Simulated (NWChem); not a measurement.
# HNC (hydrogen isocyanide) at 6 levels

We compute a comparison of 6 runs (HF/3-21G, HF/def2-SVP, HF/cc-pVTZ, B3LYP/6-31G*, PBE0/def2-SVP, CCSD(T)/aug-cc-pVTZ) of HNC (hydrogen isocyanide). 

The calculation is run with NWChem 7.3.0.

**What is known from experiment.**

For gaseous hydrogen isocyanide in its ground vibrational state, the rotational constant B of HN¹³C is 43545.6000 ± 0.0047 MHz (one standard deviation), from a fit that combines the J = 1–0 frequency observed in the dark cloud LDN 1512 with laboratory data [1]. Hyperfine structure in the same astronomical transition gives ¹⁴N quadrupole couplings eQq of 272.5 ± 5.1 kHz for HN¹³C, with the other hyperfine parameters held fixed, and 288.2 ± 7.1 kHz for DNC [1]. An earlier laboratory value for HNC, quoted in the same paper, is 264.5 ± 4.6 kHz, which agrees with that for HN¹³C within the uncertainties [1]. Deuteration alters the zero-point averaging, which may explain part of the higher DNC value. The deuterium coupling in DNC is 265.9 ± 8.3 kHz [1].

A weak emission band near 3650 cm⁻¹, recovered by spectral reconstruction after photolysis of methyl cyanoformate at 193 nm, is tentatively assigned to the N–H stretch [2]. Anharmonicity places this fundamental roughly 170 cm⁻¹ below the harmonic wavenumber. The N–C stretch lies at 2027.6 cm⁻¹ in solid argon at 5 K, with a matrix-site variant at 2023.5 cm⁻¹ that weakens on annealing [4]. Circumstellar HNC around V4334 Sgr absorbs at 21.61 µm [3], a position that matches the bending fundamental, near 460 cm⁻¹.

Sources

[1] "Hyperfine structure in the J = 1-0 transitions of DCO+, DNC, and HN13C: astronomical observations and quantum-chemical calculations" (2009, arXiv:0909.0390)
[2] "Predissociation of methyl cyanoformate: The HCN and HNC channels" (2016, arXiv:1606.06230)
[3] "The infrared view of dust and molecules around V4334 Sgr (Sakurai's Object): a 20-year retrospective" (2020, arXiv:2002.00907)
[4] "Cyanides, Isocyanides, and Hydrides of Zn, Cd and Hg from Metal Atom and HCN Reactions: Matrix Infrared Spectra and Electronic Structure Calculations" (2021, doi:10.1002/cphc.202100011)

The runs below aren't set against these values.

### 1 The molecule

The species is HNC (3 atoms), meant as a singlet with charge 0. SMILES: `[C-]#[NH+]`. Geometry: relaxed at PBE0-D4/def2-TZVP.

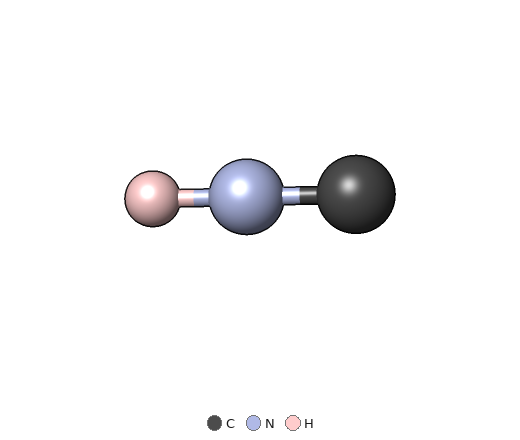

The structure, seen from a chosen angle (carbon dark grey, nitrogen light blue, hydrogen pink).

### 2 Energy and forces at HF/3-21G (run 1)

The input, job.nw:

```
start job
memory total 2200 mb
geometry units angstroms noautosym nocenter noautoz
   C    -0.623470    0.883520   -0.241540
   N     0.031410   -0.044070    0.012200
   H     0.592060   -0.839450    0.229340
end
basis "ao basis" spherical bse
   * library 3-21G
end
scf
   thresh 1e-08
   maxiter 80
   noprint "final vectors analysis"
end
task scf gradient
```

The run is started by

```console
$ nwchem job.nw > job.out
```

Standard output:

```text
[...]
  functions       =    20
[...]
  wavefunction    = RHF
[...]
         Total SCF energy =    -92.339495212636
      One-electron energy =   -172.469320328329
      Two-electron energy =     55.842408785013
 Nuclear repulsion energy =     24.287416330679
        Time for solution =      0.2s
[...]
                         RHF ENERGY GRADIENTS
    atom               coordinates                        gradient
                 x          y          z           x          y          z
   1 C      -1.178187   1.669611  -0.456444   -0.004989   0.007038  -0.001935
   2 N       0.059356  -0.083280   0.023055   -0.002856   0.004126  -0.001101
   3 H       1.118831  -1.586330   0.433390    0.007846  -0.011164   0.003036
[...]
```

It took 0.89 s on 1 thread of Intel Xeon Platinum 8259CL at 2.50GHz (Skylake/Cascade Lake), shared host; peak memory 0.099 GiB.

### 3 Energy and gradient at HF/def2-SVP (run 2)

The input, chn.nw:

```
start chn
title "CHN gradient"
memory stack 880 mb heap 220 mb global 1100 mb
charge 0

geometry units angstrom noautosym nocenter noautoz
   C       -0.623470       0.883520      -0.241540
   N        0.031410      -0.044070       0.012200
   H        0.592060      -0.839450       0.229340
end

basis spherical bse
   * library def2-SVP
end

scf
   thresh 1e-08
   maxiter 80
   print low
end

task scf gradient
```

The run is started by

```console
$ nwchem chn.nw > chn.out
```

Standard output:

```text
[...]
  functions       =    33
[...]
  wavefunction    = RHF
[...]
         Total SCF energy =    -92.785433383462
      One-electron energy =   -173.037662120090
      Two-electron energy =     55.964812405949
 Nuclear repulsion energy =     24.287416330679
        Time for solution =      1.2s
[...]
                         RHF ENERGY GRADIENTS
    atom               coordinates                        gradient
                 x          y          z           x          y          z
   1 C      -1.178187   1.669611  -0.456444   -0.016922   0.023949  -0.006558
   2 N       0.059356  -0.083280   0.023055    0.013051  -0.018433   0.005061
   3 H       1.118831  -1.586330   0.433390    0.003871  -0.005516   0.001497
 Task  times  cpu:        2.0s     wall:        2.0s
 Total times  cpu:        2.1s     wall:        2.1s
```

Run time: 2.6 s. Hardware: 1 thread of Intel Xeon Platinum 8259CL at 2.50GHz (Skylake/Cascade Lake), shared host; peak memory 0.1 GiB.

Runs 3 to 5 aren't shown in full; the table further down has their settings and results.

### 4 A single-point energy at CCSD(T)/aug-cc-pVTZ (run 6)

The input, run.nw:

```
start run
title "CHN energy"
memory total 2200 mb
geometry noautosym nocenter noautoz
C    -0.623470    0.883520   -0.241540
N     0.031410   -0.044070    0.012200
H     0.592060   -0.839450    0.229340
end
basis "ao basis" spherical bse
* library aug-cc-pVTZ
end
scf
thresh 1e-08
maxiter 80
end
ccsd
freeze core 2
maxiter 60
end
task ccsd(t) energy
```

The run is started by

```console
$ nwchem run.nw > run.out
```

Standard output:

```text
[...]
  functions       =   115
[...]
  wavefunction    = RHF
[...]
         Total SCF energy =    -92.893937824179
      One-electron energy =   -173.194836945345
      Two-electron energy =     56.013482790487
 Nuclear repulsion energy =     24.287416330679
        Time for solution =     38.7s
[...]
 Total MP2 energy:            -93.230963286446240
[...]
             energy      energy      error      ampl     ampl      Block
                                                time     time      time
[...]
 Total CCSD energy:            -93.239449252384546
[...]
 Total CCSD+T(CCSD) energy:            -93.258081118760870
[...]
 Total CCSD(T) energy:                 -93.257208560503088
[...]
```

Run time: 6.8 min. Hardware: 1 thread of Intel Xeon Platinum 8259CL at 2.50GHz (Skylake/Cascade Lake), shared host; peak memory 0.24 GiB.

### 5 All runs side by side

```csv
run,level,iteration cap,module,energy (Eh),dipole moment (D),largest force (eV/Å),wall time
1,HF/3-21G,80,scf,-92.339495,2.83,0.719,0.89 s
2,HF/def2-SVP,80,scf,-92.785433,–,1.545,2.6 s
3,HF/cc-pVTZ,80,scf,-92.892699,2.92,2.192,19 s
4,B3LYP/6-31G* (spherical functions),100,dft,-93.393080,2.98,1.520,7.2 s
5,PBE0/def2-SVP,100,dft,-93.215225,3.15,0.947,8.7 s
6,CCSD(T)/aug-cc-pVTZ,80,ccsd(t),-93.257209,–,–,6.8 min
```

### 6 Summary of results

```
                                          quantity         value
                               run 6: total energy  -93.25721 Eh
        run 6: HOMO energy (Hartree–Fock orbitals)     -13.36 eV
        run 6: LUMO energy (Hartree–Fock orbitals)       0.62 eV
      run 6: HOMO–LUMO gap (Hartree–Fock orbitals)      13.97 eV
run 6: correlation energy (2 core orbitals frozen)    -363.3 mEh
                             run 6: (T) correction    -17.76 mEh
```

In words: Over runs 1, 3, 4, 5 the dipole moment (its size) runs from 2.83 D (HF/3-21G) to 3.15 D (PBE0/def2-SVP). The two ends differ in method and basis. Over runs 3, 4, 5 the HOMO–LUMO gap runs from 9.27 eV (B3LYP/6-31G*) to 16.88 eV (HF/cc-pVTZ). Totals of different functionals can't be ranked against each other. All runs together took 7.4 min, the longest 6.8 min.
